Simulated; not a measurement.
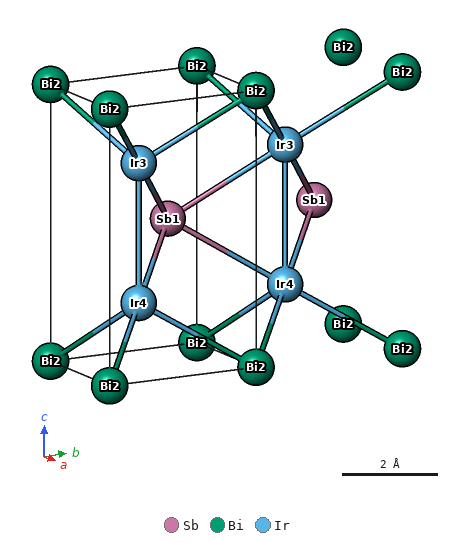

Figure 1. The structure (ball-and-stick view of the cell of the calculation, repeated 1 × 2 × 1, seen slightly off an axis; atoms are numbered from 1 in the order of the input).

# Run report: BiSbIr$_{2}$, single-point calculation

- system: BiSbIr$_{2}$ (P-6m2, 4 atoms in the cell)
- method: DFT PBEsol, scalar-relativistic, plane waves, PAW, no spin polarisation

The structure was made by swapping elements on the sites of another compound; it need not be a known phase. It belongs to a series of runs on one base structure; here: Pt replaced by Ir, lengths x 1.011, a random strain and shift of atoms within the space group. Figures and captions count atoms from 1; the log counts them from 0 in places.

**Output**
```
Engine: dft, aarch64-unknown-linux-gnu
Pseudopotentials: kind: paw
Pseudopotential: Sb, paw, valence charge 15, recommended cutoff 420 eV (normal), Sb.paw
Pseudopotential: Bi, paw, valence charge 15, recommended cutoff 420 eV (normal), Bi.paw
Pseudopotential: Ir, paw, valence charge 17, recommended cutoff 420 eV (normal), Ir.paw
Functional definition: PBEsol
  exchange = pbesol_x
  correlation = pbesol_c
Crystal: 4 atoms, lattice volume = 100.873 Å³
Basis set: ecut = 420 eV, 1969 PW (Γ), exchange–correlation on 60×60×80 points (8 copies of the dense FFT grid, shifted against one another)
Bands: 39, of which v1, the nominal top of the filled ones, is band 32 counted from 1 (31 counted from 0)
Symmetry: 12 space group operations
Space group: P-6m2 (ITA 187), of the structure as read, at distance tolerance 4.7e-5 Å
k-points: 21 of 144 (time reversal used)
Non-local potential: Sb, projectors of the file, l = 0: 2, l = 1: 2, l = 2: 2, l = 3: 2
Non-local potential: Bi, projectors of the file, l = 0: 2, l = 1: 2, l = 2: 2, l = 3: 2
Non-local potential: Ir, projectors of the file, l = 0: 3, l = 1: 2, l = 2: 2, l = 3: 1
PAW form: soft (Blöchl's): semilocal exchange-correlation on the pseudo side does not see the compensation charge
PAW frozen core: Sb, regenerated for the run's functional, and the local potential with it (the file was generated under x = pbe(κ = 0.804, μ = 0.2195149727645171), c = pbe(β = 0.06672455060314922))
PAW frozen core: Bi, regenerated for the run's functional, and the local potential with it (the file was generated under x = pbe(κ = 0.804, μ = 0.2195149727645171), c = pbe(β = 0.06672455060314922))
PAW frozen core: Ir, regenerated for the run's functional, and the local potential with it (the file was generated under x = pbe(κ = 0.804, μ = 0.2195149727645171), c = pbe(β = 0.06672455060314922))
PAW one-centre angular grid: Sb, 590 points (default); XC on 64 Gauss nodes
PAW one-centre angular grid: Bi, 590 points (default); XC on 64 Gauss nodes
PAW one-centre angular grid: Ir, 590 points (default); XC on 64 Gauss nodes
Initial density: superposition of atomic densities (neutral atoms: chi_scale 0, normalization atom), corrected by the library's trained network
Initial wavefunctions: pseudopotential atomic-orbital guess
Functional: x = pbesol(κ = 0.804, μ = 0.12345679012345678), c = pbesol(β = 0.046)
SCF iter   1: F=—  HF=-42246.472476 eV  |F-HF|=—  |Δ(HF+E_count)|=         —  Δρ=5.04e-3  dr2=3.36e-2  ethr=1.77e-3  ⟨swp⟩=6.4  Hψ=3192  notcnv=0  defer=1
preconditioner: auto → LDOS  [metal: Δε(μ)=0.054 eV  Ē_g=11.601 eV  σ=0.100 eV  W_gap=0.30  n_scr=22 (ndim 8)  ℏωp=22.8 eV  f_vac=0.029  D(μ)=3.22/eV (n_scr^D=22)  β→1.0]
SCF iter   2: F=—  HF=-42246.470935 eV  |F-HF|=—  |Δ(HF+E_count)|=   1.54e-3  Δρ=2.78e-3  dr2=1.11e-2  ethr=5.25e-5  ⟨swp⟩=2.8  Hψ=1561  notcnv=0  defer=3
SCF iter   3: F=—  HF=-42246.468417 eV  |F-HF|=—  |Δ(HF+E_count)|=   2.52e-3  Δρ=4.46e-4  dr2=3.27e-4  ethr=1.74e-5  ⟨swp⟩=2.1  Hψ=1250  notcnv=0  defer=3
SCF iter   4: F=—  HF=-42246.468352 eV  |F-HF|=—  |Δ(HF+E_count)|=   6.46e-5  Δρ=1.30e-4  dr2=3.33e-5  ethr=5.11e-7  ⟨swp⟩=2.0  Hψ=1419  notcnv=0  defer=3
SCF iter   5: F=—  HF=-42246.468328 eV  |F-HF|=—  |Δ(HF+E_count)|=   2.45e-5  Δρ=2.95e-5  dr2=8.83e-7  ethr=5.20e-8  ⟨swp⟩=2.0  Hψ=1159  notcnv=0  defer=3
SCF iter   6: F=-42246.468328 eV  HF=-42246.468328 eV  |F-HF|=4.93e-9  |Δ(HF+E_count)|=   4.14e-7  Δρ=6.36e-6  dr2=5.61e-8  ethr=1.56e-10  ⟨swp⟩=9.6  Hψ=3800  notcnv=0
SCF 1 converged in 6 iterations: F = -42246.468328 eV  dr2 = 5.61e-8
  greatest PAW one-centre occupation: 1.000 electrons in one spin orbital (limit 2), on the Ir atom at site 2 (counted from 0), in its partial waves of l = 0
```

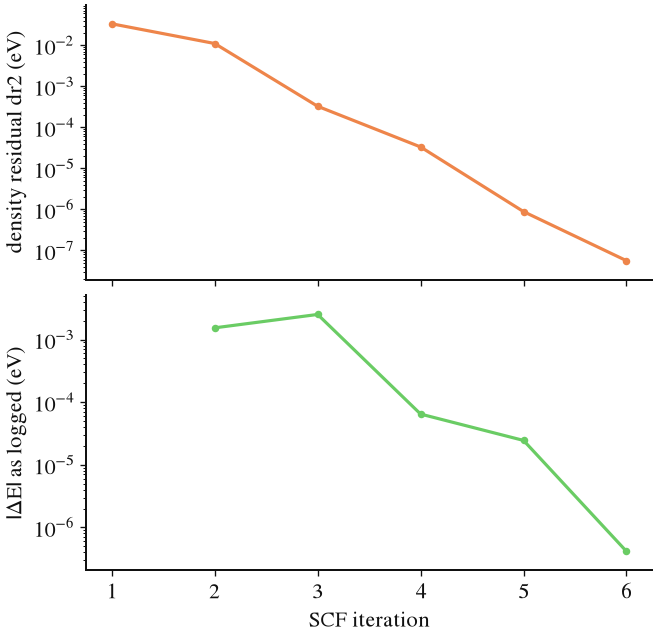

Figure 2. Convergence of the self-consistent field: density residual dr2 and size of the energy change against the SCF iteration. The residual falls at every step.

```
SCF converged after 6 iterations
Free energy (F): -42246.468328 eV
Harris-Foulkes:  -42246.468328 eV  (|F-HF|=4.93e-9)
Internal energy: -42246.452222 eV  (E = F + TS)
E sigma→0 (E₀):  -42246.460275 eV
Entropy (-TS):   -0.016107 eV (-4.027 meV/atom)
Fermi energy:    12.541009 eV
--- Per-component energies (eV) ---
  E_band       = -748.474919
  E_kinetic    = 1746.073530
  E_local      = -6549.981395  (includes V_loc(G=0)·N_el)
  E_nonlocal   = 1082.933622
  E_hartree    = 2528.911393
  E_xc         = -812.145779
  E_vxc        = -828.988567  (∫ρ·V_xc dr)
  E_paw        = -33190.452102  (= ΣΔE_a)
  E_vpaw       = -1256.335291  (= ΣTr[D̂ρ^β])
  E_aug_tail   = -0.000345  (compensation charges beyond the density's cutoff)
  E_ewald      = -7052.743325
  E_core_change = 0.952179  (= ΣΔE_core)
  E_smearing   = -0.016107  (= −TS)
  E_closure    = -0.000000  (closes the sum)
  Σ components = -42246.468328   (vs F -42246.468328, Δ=0.00e0)
--- Forces (eV/Å), atoms counted from 1 ---
  atom   1  Sb    -0.00000000    -0.00000000     0.00000000
  atom   2  Bi     0.00000000     0.00000000     0.00000000
  atom   3  Ir     0.00000000     0.00000000    -0.55813652
  atom   4  Ir    -0.00000000    -0.00000000     0.55813652
  max |Σ_I F_I| component: 1.11e-16 eV/Å
--- Stress (GPa, compression-positive) ---
      -19.458990       0.000000       0.000000
        0.000000     -19.458990       0.000000
        0.000000       0.000000     -20.387369
  P = ⅓ Tr σ = -19.7684 GPa (-197.684 kbar)
--- Band table (eV; the first three rows and the last of 21) ---
  k-point 0: bands = ["-78.6674", "-78.6601", "-35.7010", "-35.5171", "-35.4916", "-35.4916", "-35.4743", "-35.4743", "-16.4567", "-16.4542", "-16.4542", "-16.4411", "-16.4411", "-10.0309", "-10.0309", "-10.0265", "-10.0146", "-10.0146", "0.7997", "3.6473", "7.4800", "8.7164", "8.7164", "8.9794", "10.3154", "10.3154", "11.0593", "11.0593", "12.2618", "12.2618", "13.0447", "13.0447", "14.4554", "14.7119", "14.9780", "15.4208", "16.4241", "16.4241", "18.3588"]
  k-point 1: bands = ["-78.6663", "-78.6611", "-35.6748", "-35.5438", "-35.4891", "-35.4891", "-35.4768", "-35.4768", "-16.4567", "-16.4542", "-16.4542", "-16.4411", "-16.4411", "-10.0310", "-10.0310", "-10.0263", "-10.0146", "-10.0146", "0.9822", "3.1241", "8.3466", "8.9445", "8.9445", "9.3846", "10.4934", "10.4934", "10.5144", "10.5144", "11.6799", "11.6799", "12.7018", "13.1309", "14.0236", "14.0236", "16.1717", "16.1717", "16.3664", "16.7082", "18.5525"]
  k-point 2: bands = ["-78.6643", "-78.6631", "-35.6208", "-35.5984", "-35.4841", "-35.4841", "-35.4818", "-35.4818", "-16.4567", "-16.4542", "-16.4542", "-16.4411", "-16.4411", "-10.0310", "-10.0310", "-10.0261", "-10.0146", "-10.0146", "1.2477", "2.5939", "9.5636", "9.5636", "9.6231", "9.6231", "9.7395", "9.8879", "10.9866", "10.9866", "11.0400", "11.0400", "11.2796", "11.8297", "15.1049", "15.1049", "15.5152", "15.5152", "17.2613", "17.7455", "18.6763"]
  k-point 20: bands = ["-78.6643", "-78.6631", "-35.6206", "-35.5984", "-35.4850", "-35.4847", "-35.4827", "-35.4824", "-16.4552", "-16.4550", "-16.4543", "-16.4397", "-16.4395", "-10.0343", "-10.0316", "-10.0195", "-10.0085", "-10.0080", "1.9906", "3.5574", "8.2851", "8.3575", "8.5015", "8.5383", "9.9126", "9.9765", "10.8176", "10.9832", "11.1175", "11.1991", "11.8496", "12.0182", "12.2705", "12.3774", "16.7598", "16.8149", "17.6689", "18.1593", "18.1840"]
```

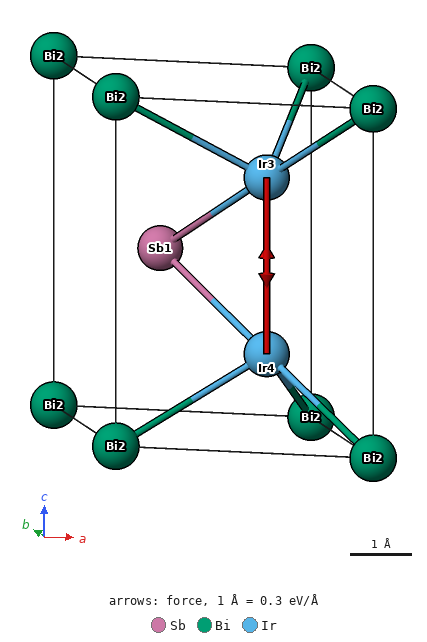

Figure 3. Forces on the atoms as red arrows (ball-and-stick view of the cell of the calculation, seen slightly off an axis; atoms are numbered from 1 in the order of the input). The largest act on Ir3, Ir4 (0.56 eV/Å). The geometry is not a stationary point of this energy.

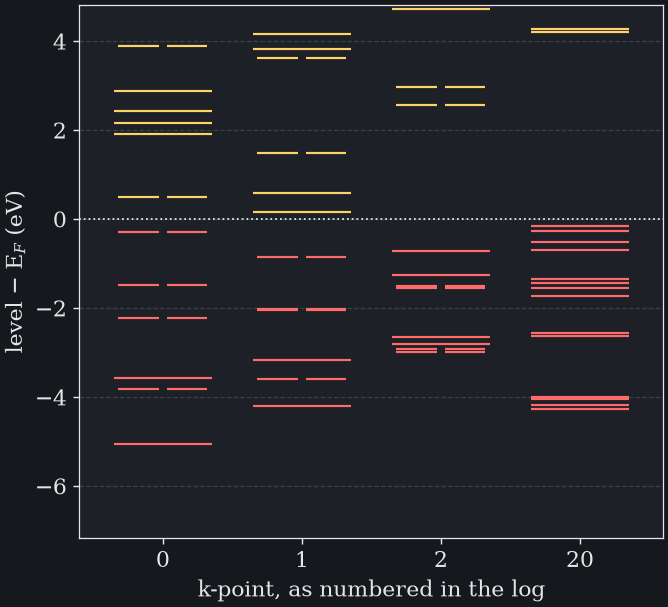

Figure 4. Kohn–Sham levels near the Fermi level (dotted) at the few k-points that the log prints; levels within 0.02 eV of each other stand side by side. The system is metallic on the full mesh.

The run was set up as follows.

**The input**
```yaml
crystal:
  lattice:
    - [4.4548417825, 0.0, 0.0]
    - [-2.2274208913, 3.8580061535, 0.0]
    - [0.0, 0.0, 5.8692337746]
  atoms:
    - { symbol: Sb, position: [0.33333333, 0.66666667, 0.5] }
    - { symbol: Bi, position: [0.0, 0.0, 0.0] }
    - { symbol: Ir, position: [0.66666667, 0.33333333, 0.7526588966] }
    - { symbol: Ir, position: [0.66666667, 0.33333333, 0.2473411034] }
basis:
  ecutwfc: 420
kpoints:
  mp_grid: { grid: [6, 6, 4] }
hamiltonian:
  xc: pbesol
scf:
  occupations: { method: gaussian, width: 0.1 }
output:
  forces: true
  stress: true
  eigenvalues: true
```

**Results in brief**

```json
{"quantity": "outcome", "value": "converged"}
{"quantity": "space group (tolerance 0.01 Å)", "value": "P-6m2 (187)"}
{"quantity": "electrons treated", "value": "64"}
{"quantity": "free energy", "value": "−42246.4683 eV"}
{"quantity": "Fermi energy", "value": "12.541 eV"}
{"quantity": "gap on the k-point mesh", "value": "none (metallic)"}
{"quantity": "pressure", "value": "−19.77 GPa"}
{"quantity": "largest force (length of the vector)", "value": "0.558 eV/Å"}
{"quantity": "hardware", "value": "1 thread of an Arm (aarch64) CPU, shared host"}
{"quantity": "wall time", "value": "7.8 s"}
{"quantity": "peak memory", "value": "0.36 GiB"}
```

**Notes**

Spin–orbit coupling is left out, which matters for Bi and Ir. The cell is under a tension of 19.8 GPa at this level, so it is not at its equilibrium volume.
